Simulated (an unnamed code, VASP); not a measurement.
**Mn3Si in two plane-wave programs**

Wanted: the spread between two codes on one cell, functional and k mesh. The cell comes out of the VASP series on this material, whose earlier steps may have relaxed, scaled or displaced it; both programs get it as it stands.

Method: plane waves, with VASP 6.6.1 beside it; relaxation of cell and atoms at PBE, in the unnamed code.

## Step 1: Set-up

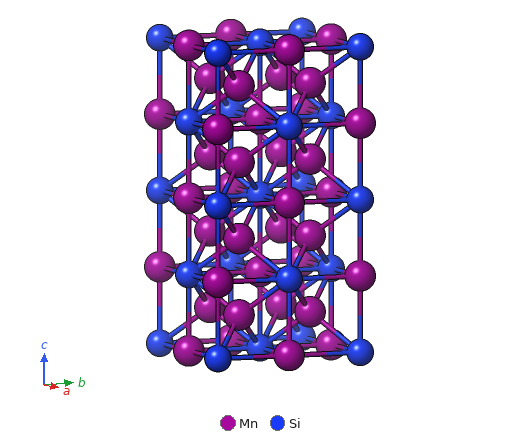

The starting structure, seen slightly off an axis (manganese purple, silicon blue). 1×1×2 cells are drawn. This picture shows the conventional cell, with its axes. Some periodic images of atoms are drawn too.

Structure file:

```cif
data_structure
_symmetry_space_group_name_H-M 'P 1'
_symmetry_Int_Tables_number 1
_cell_length_a 3.9887
_cell_length_b 3.9887
_cell_length_c 3.9887
_cell_angle_alpha 60.000
_cell_angle_beta 60.000
_cell_angle_gamma 60.000
_cell_volume 44.87
loop_
_atom_site_label
_atom_site_type_symbol
_atom_site_fract_x
_atom_site_fract_y
_atom_site_fract_z
_atom_site_occupancy
Mn1 Mn 0.75000 0.75000 0.75000 1
Mn2 Mn 0.25000 0.25000 0.25000 1
Mn3 Mn 0.50000 0.50000 0.50000 1
Si4 Si 0.00000 0.00000 0.00000 1
```

## Step 2: unnamed code: relaxation of cell and atoms, PBE

The unnamed code runs on its default PAW (the set named soft_2) files.

The relaxed volume is the usual yardstick between codes: its relative difference is about their pressure difference at one cell divided by the bulk modulus.

Contents of input.yaml:

```yaml
crystal:
  lattice:
    - [0.0, 2.8204111651, 2.8204111651]
    - [2.8204111651, 0.0, 2.8204111651]
    - [2.8204111651, 2.8204111651, 0.0]
  atoms:
    - { symbol: Mn, position: [0.75, 0.75, 0.75], spin: 4.0 }
    - { symbol: Mn, position: [0.25, 0.25, 0.25], spin: -4.0 }
    - { symbol: Mn, position: [0.5, 0.5, 0.5], spin: 4.0 }
    - { symbol: Si, position: [0.0, 0.0, 0.0] }
hamiltonian:
  xc: pbe
  pseudopotentials: { kind: paw }
magnetization:
  spin_polarized: true
kpoints:
  mp_grid: { grid: [12, 12, 12] }
scf:
  occupations: { method: methfessel_paxton, width: 0.15 }
relax:
  f_tol: 0.01
  max_steps: 60
  cell: { stress_tol: 0.05 }
output:
  forces: true
  stress: true
```

Command:

```sh
dft run input.yaml --threads 4 --pin off --max-ram 9216MiB --backend cpu --events-out ev --progress --plain --runs-dir out
```

Numbers of over 12 decimals in the logs are rounded to 6 here.

Log:

```text
Engine: dft, aarch64-unknown-linux-gnu
Pseudopotentials: kind: paw
Pseudopotential: Mn, paw, valence charge 15, recommended cutoff 420 eV (normal), Mn.paw
Pseudopotential: Si, paw, valence charge 4, recommended cutoff 420 eV (normal), Si.paw
Functional definition: PBE
  parameter kappa = 0.804
  parameter beta = 0.066725
  exchange = pbe_x(kappa = kappa, mu = beta*pi^2/3)
  correlation = pbe_c(beta = beta)
Crystal: 4 atoms, lattice volume = 44.871 Å³
Basis set: ecut = 420 eV, 893 PW (Γ), exchange–correlation on 54×54×54 points (8 copies of the dense FFT grid, shifted against one another)
Bands: 37, of which v1, the nominal top of the filled ones, is band 25 counted from 1 (24 counted from 0)
Symmetry: 24 space group operations
Space group: F-43m (ITA 216), of the structure as read, at distance tolerance 3.6e-5 Å
Magnetic group: BNS 216.74 (UNI 1576), of the structure as read, at distance tolerance 3.6e-5 Å
k-points: 72 of 1728 (time reversal used)
Non-local potential: Mn, projectors of the file, l = 0: 3, l = 1: 2, l = 2: 3, l = 3: 1
Non-local potential: Si, projectors of the file, l = 0: 2, l = 1: 2, l = 2: 2
PAW form: soft (Blöchl's): semilocal exchange-correlation on the pseudo side does not see the compensation charge
PAW one-centre angular grid: Mn, 590 points (default); XC on 64 Gauss nodes
PAW one-centre angular grid: Si, 110 points (default); XC on 64 Gauss nodes
Initial density: superposition of atomic densities (chi_scale 0.1, normalization cell)
Starting moments: Σ|m| = 12 μB on 3 of 4 sites
Initial wavefunctions: pseudopotential atomic-orbital guess
Functional: x = pbe(κ = 0.804, μ = 0.219515), c = pbe(β = 0.066725)
SCF iter   1: F=—  HF=-12328.331012 eV  |F-HF|=—  |Δ(HF+E_count)|=         —  Δρ=8.58e-2 (↑8.51e-2 ↓8.58e-2)  dr2=2.72e0  dr2_m=2.24e0  M=3.171 μB ∫|m|=9.383 μB  β_m=0.30  ethr=3.10e-3  ⟨swp⟩=5.1  Hψ=19068  notcnv=0  defer=6
Mixer restart at iter 1: flushing history
preconditioner: auto → Kerker (q_TF=auto, 2.769 Å⁻¹)  [metal: Δε(μ)=0.000 eV  Ē_g=8.813 eV  σ=0.150 eV  W_gap=0.00  n_scr=14 (ndim 8)  ℏωp=27.7 eV  f_vac=0.000  D(μ)=5.53/eV (n_scr^D=64)]
spin=Collinear: Kerker preconditioning applied to the charge; magnetization (m = ρ↑ − ρ↓) channel mixes plain (no charge-response kernel on spin).
SCF iter   2: F=—  HF=-12328.310154 eV  |F-HF|=—  |Δ(HF+E_count)|=   2.09e-2  Δρ=5.74e-2 (↑5.44e-2 ↓5.74e-2)  dr2=3.67e-1  dr2_m=1.18e0  M=3.107 μB ∫|m|=9.214 μB  β_m=0.51  ethr=3.10e-3  ⟨swp⟩=2.7  Hψ=8742  notcnv=0  defer=714
SCF iter   3: F=—  HF=-12331.161334 eV  |F-HF|=—  |Δ(HF+E_count)|=    2.85e0  Δρ=4.62e-2 (↑4.27e-2 ↓4.62e-2)  dr2=1.43e-1  dr2_m=7.91e-1  M=2.858 μB ∫|m|=8.285 μB  β_m=0.75  ethr=7.48e-4  ⟨swp⟩=2.5  Hψ=7795  notcnv=0  defer=716
SCF iter   4: F=—  HF=-12334.295444 eV  |F-HF|=—  |Δ(HF+E_count)|=         —  Δρ=1.41e-1 (↑1.41e-1 ↓1.23e-1)  dr2=2.43e-1  dr2_m=7.10e0  M=1.284 μB ∫|m|=4.439 μB  β_m=0.75  ethr=2.91e-4  ⟨swp⟩=2.0  Hψ=8714  notcnv=0  defer=743
Mixer restart at iter 4: flushing history
SCF iter   5: F=—  HF=-12333.758055 eV  |F-HF|=—  |Δ(HF+E_count)|=   5.37e-1  Δρ=6.86e-2 (↑5.70e-2 ↓6.86e-2)  dr2=1.66e-1  dr2_m=1.59e0  M=1.083 μB ∫|m|=4.135 μB  β_m=0.88  ethr=2.91e-4  ⟨swp⟩=2.6  Hψ=10548  notcnv=0  defer=760
SCF iter   6: F=—  HF=-12333.948431 eV  |F-HF|=—  |Δ(HF+E_count)|=   1.90e-1  Δρ=4.75e-2 (↑4.75e-2 ↓2.90e-2)  dr2=1.04e0  dr2_m=2.95e-1  M=1.037 μB ∫|m|=3.778 μB  β_m=0.71  ethr=2.91e-4  ⟨swp⟩=3.0  Hψ=11422  notcnv=0  defer=766
SCF iter   7: F=—  HF=-12333.629532 eV  |F-HF|=—  |Δ(HF+E_count)|=   3.19e-1  Δρ=1.09e-2 (↑9.72e-3 ↓1.09e-2)  dr2=7.28e-3  dr2_m=4.01e-2  M=1.024 μB ∫|m|=4.123 μB  β_m=0.86  ethr=2.91e-4  ⟨swp⟩=3.0  Hψ=10931  notcnv=0  defer=780
SCF iter   8: F=—  HF=-12333.632540 eV  |F-HF|=—  |Δ(HF+E_count)|=   3.01e-3  Δρ=5.22e-3 (↑3.26e-3 ↓5.22e-3)  dr2=2.81e-2  dr2_m=6.53e-4  M=1.022 μB ∫|m|=4.157 μB  β_m=0.75  ethr=1.49e-5  ⟨swp⟩=2.0  Hψ=10420  notcnv=0  defer=787
SCF iter   9: F=—  HF=-12333.627936 eV  |F-HF|=—  |Δ(HF+E_count)|=   4.60e-3  Δρ=3.06e-3 (↑3.06e-3 ↓1.59e-3)  dr2=3.41e-3  dr2_m=1.43e-3  M=1.022 μB ∫|m|=4.149 μB  β_m=0.67  ethr=1.49e-5  ⟨swp⟩=2.0  Hψ=9650  notcnv=0  defer=784
SCF iter  10: F=—  HF=-12333.627487 eV  |F-HF|=—  |Δ(HF+E_count)|=   4.48e-4  Δρ=4.26e-4 (↑4.26e-4 ↓4.20e-4)  dr2=1.19e-4  dr2_m=3.47e-5  M=1.022 μB ∫|m|=4.147 μB  β_m=0.84  ethr=6.95e-6  ⟨swp⟩=2.5  Hψ=7442  notcnv=0  defer=785
SCF iter  11: F=—  HF=-12333.627577 eV  |F-HF|=—  |Δ(HF+E_count)|=   8.98e-5  Δρ=3.26e-4 (↑1.78e-4 ↓3.26e-4)  dr2=9.69e-5  dr2_m=7.40e-6  M=1.022 μB ∫|m|=4.147 μB  β_m=0.92  ethr=2.44e-7  ⟨swp⟩=2.5  Hψ=8019  notcnv=0  defer=785
SCF iter  12: F=—  HF=-12333.610989 eV  |F-HF|=—  |Δ(HF+E_count)|=         —  Δρ=2.17e-3 (↑2.17e-3 ↓5.69e-4)  dr2=1.38e-3  dr2_m=7.12e-4  M=1.010 μB ∫|m|=4.185 μB  β_m=0.92  ethr=1.98e-7  ⟨swp⟩=2.3  Hψ=6487  notcnv=0  defer=785
Mixer restart at iter 12: flushing history
iteration 12: the input's own smearing fills from here on; a Gaussian of 0.15 eV has filled iterations ahead of it
[...]
SCF iter  18: F=—  HF=-12333.611231 eV  |F-HF|=—  |Δ(HF+E_count)|=   9.13e-6  S|Δr|=    0.00e0  Δρ=1.57e-4 (↑1.57e-4 ↓1.31e-4)  dr2=2.24e-5  dr2_m=3.51e-6  M=1.007 μB ∫|m|=4.237 μB  β_m=0.55  ethr=6.02e-8  ⟨swp⟩=1.5  Hψ=5060  notcnv=0  defer=785
SCF iter  19: F=—  HF=-12333.611233 eV  |F-HF|=—  |Δ(HF+E_count)|=   2.43e-6  S|Δr|=    0.00e0  Δρ=6.73e-5 (↑6.73e-5 ↓3.01e-5)  dr2=3.47e-6  dr2_m=2.76e-7  M=1.007 μB ∫|m|=4.240 μB  β_m=0.77  ethr=4.58e-8  ⟨swp⟩=1.2  Hψ=4594  notcnv=0  defer=785
SCF iter  20: F=—  HF=-12333.611233 eV  |F-HF|=—  |Δ(HF+E_count)|=   1.16e-7  S|Δr|=    0.00e0  Δρ=4.00e-5 (↑4.00e-5 ↓2.72e-5)  dr2=1.86e-6  dr2_m=7.21e-8  M=1.007 μB ∫|m|=4.240 μB  β_m=0.89  ethr=7.08e-9  ⟨swp⟩=1.1  Hψ=4580  notcnv=0  defer=785
SCF iter  21: F=—  HF=-12333.611233 eV  |F-HF|=—  |Δ(HF+E_count)|=   6.54e-8  S|Δr|=    0.00e0  Δρ=1.31e-5 (↑1.31e-5 ↓8.00e-6)  dr2=1.02e-7  dr2_m=2.16e-8  M=1.007 μB ∫|m|=4.240 μB  β_m=0.92  ethr=3.80e-9  ⟨swp⟩=1.2  Hψ=4633  notcnv=0  defer=785
SCF iter  22: F=—  HF=-12333.611233 eV  |F-HF|=—  |Δ(HF+E_count)|=   7.39e-9  S|Δr|=    0.00e0  Δρ=1.80e-5 (↑1.80e-5 ↓7.78e-6)  dr2=2.94e-7  dr2_m=1.75e-8  M=1.007 μB ∫|m|=4.240 μB  β_m=0.92  ethr=2.04e-10  ⟨swp⟩=4.0  Hψ=14458  notcnv=0
SCF iter  23: F=—  HF=-12333.611233 eV  |F-HF|=—  |Δ(HF+E_count)|=  5.53e-10  S|Δr|=    0.00e0  Δρ=1.47e-5 (↑1.47e-5 ↓9.51e-6)  dr2=2.37e-7  dr2_m=1.12e-8  M=1.007 μB ∫|m|=4.240 μB  β_m=0.91  ethr=2.08e-10  ⟨swp⟩=2.2  Hψ=6154  notcnv=0  defer=785
SCF iter  24: F=-12333.611233 eV  HF=-12333.611233 eV  |F-HF|=7.98e-8  |Δ(HF+E_count)|=   3.71e-9  S|Δr|=    0.00e0  Δρ=7.50e-6 (↑7.50e-6 ↓6.25e-6)  dr2=8.49e-8  dr2_m=1.48e-9  M=1.007 μB ∫|m|=4.240 μB  ethr=2.04e-10  ⟨swp⟩=2.3  Hψ=13681  notcnv=0
SCF 1 converged in 24 iterations: F = -12333.611233 eV  dr2 = 8.49e-8
  greatest PAW one-centre occupation: 1.000 electrons in one spin orbital (limit 2), on the Mn atom at site 2 (counted from 0), in its partial waves of l = 1
relax step   1: F+E_penalty+E_count = -12333.61123314 eV  Δ(F+E_penalty+E_count) = +0.000e0 eV  max|allowed force component| = 7.170e-17 eV/Å  Δτ_max = 0.0000 Å  P = +0.278 GPa  Ω = 44.871 Å³  (24 SCF iters, dr2 threshold 1.00e-7 eV, accepted)
[...]
relax step   2: F+E_penalty+E_count = -12333.61126412 eV  Δ(F+E_penalty+E_count) = -3.098e-5 eV  max|allowed force component| = 5.782e-17 eV/Å  Δτ_max = 0.0000 Å  P = +0.110 GPa  Ω = 44.907 Å³  energy of the carried Pulay correction = -1.257e-5 eV  (7 SCF iters, dr2 threshold 1.93e-7 eV, accepted)
[...]
relax step   3: F+E_penalty+E_count = -12333.61126407 eV  Δ(F+E_penalty+E_count) = +4.745e-8 eV  max|allowed force component| = 4.973e-17 eV/Å  Δτ_max = 0.0000 Å  P = +0.001 GPa  Ω = 44.931 Å³  energy of the carried Pulay correction = -2.077e-5 eV  (7 SCF iters, dr2 threshold 3.00e-8 eV, accepted)
[...]
relax step   4: F+E_penalty+E_count = -12333.61128508 eV  Δ(F+E_penalty+E_count) = -2.101e-5 eV  max|allowed force component| = 3.007e-17 eV/Å  Δτ_max = 0.0000 Å  P = +0.001 GPa  Ω = 44.931 Å³  stress off target by 9.26e-4 GPa  SCF on the basis re-selected at this cell (its energy is not comparable with the rows above)  (10 SCF iters)
basis re-selected at this cell: Δ(F+E_penalty+E_count) = -2.101e-5 eV, ΔP = +0.000 GPa vs the last step (what re-selecting the basis moved, of the pressure what is left beyond the Pulay correction that the steps carried, after the strain that the cell walked since its last selection, with what the two solves' SCF thresholds leave and, on support functions, any second-order correction that the steps lacked; it is no m [...]
SCF converged after 10 iterations
Stability not checked: this state was not tested for a lower state beside it, because cold or Methfessel-Paxton smearing, or corrected tetrahedra, fill the levels in a way that the test cannot read (fill_not_monotonic; see scf.lower_state_search)
Magnetization: 1.0065 μB (25.0032 up, 23.9968 down)
Absolute magnetization: 4.2533 μB (∫|ρ↑−ρ↓|, with the PAW one-centre terms)
Spin contamination: 1.3171 ħ² per cell (⟨S²⟩ above its minimum at these occupations)
Per-site moments (μB) at R_I (Å): [(-0.758583, 1.007996), (-0.758584, 1.007996), (2.446071, 1.007996), (0.036171, 1.007996)]
Free energy (F): -12333.611285 eV
Harris-Foulkes:  -12333.611285 eV  (|F-HF|=7.28e-12)
Internal energy: -12333.614098 eV  (E = F + TS)
E sigma→0 (E₀):  -12333.611988 eV
Entropy (-TS):   0.002813 eV (0.703 meV/atom)
Fermi energy:    18.054547 eV
--- Per-component energies (eV) ---
  E_band       = -523.625872
  E_kinetic    = 971.032439
  E_local      = -5616.361764  (includes V_loc(G=0)·N_el)
  E_nonlocal   = 742.490430
  E_hartree    = 2382.640305
  E_xc         = -403.450209
  E_vxc        = -493.141947  (∫ρ·V_xc dr)
  E_paw        = -4409.178236  (= ΣΔE_a)
  E_vpaw       = -892.925993  (= ΣTr[D̂ρ^β])
  E_aug_tail   = -0.000021  (compensation charges beyond the density's cutoff)
  E_ewald      = -6000.787041
  E_smearing   = 0.002813  (= −TS)
  E_closure    = 0.000000  (closes the sum)
  Σ components = -12333.611285   (vs F -12333.611285, Δ=0.00e0)
--- Forces (eV/Å), atoms counted from 1 ---
  atom   1  Mn    -0.00000000    -0.00000000     0.00000000
  atom   2  Mn     0.00000000     0.00000000    -0.00000000
  atom   3  Mn     0.00000000     0.00000000    -0.00000000
  atom   4  Si     0.00000000    -0.00000000     0.00000000
  max |Σ_I F_I| component: 1.85e-17 eV/Å
--- Stress (GPa, compression-positive) ---
        0.000926       0.000000       0.000000
        0.000000       0.000926       0.000000
        0.000000      -0.000000       0.000926
  P = ⅓ Tr σ = 0.0009 GPa (0.009 kbar)
--- Relaxed structure (3 steps of the walk, 3 accepted, 1 SCFs on fresh bases) ---
  F+E_penalty+E_count = -12333.61128508 eV   max|allowed force component| = 3.007e-17 eV/Å   (the final SCF, on the basis selected at the relaxed cell)
  cell:  # Å, volume = 44.9306 Å³
    - [0, 2.821657, 2.821657]
    - [2.821657, 0, 2.821657]
    - [2.821657, 2.821657, 0]
  atoms:
    - { symbol: Mn, position: [0.750000, 0.750000, 0.750000] }
    - { symbol: Mn, position: [0.25, 0.25, 0.25] }
    - { symbol: Mn, position: [0.5, 0.5, 0.5] }
    - { symbol: Si, position: [0, 0, 0] }
```

It took 39 s on 4 threads of Arm Neoverse V1, shared host; peak memory 0.5 GiB.

(Continued in part 2 of 2.)

[Lines on the potential files, build, host, timing and source positions are cut from VASP's logs without a mark.]

[Logs are printed without paths, hosts, clocks, repeated set-up lines and the standing remarks that a program may print on its own settings, such as how far it seeks lower states.]

[Hosts, paths, dates, database ids (printed as entryN), source tags and the programs' standing remarks are cut or masked in the printed files.]
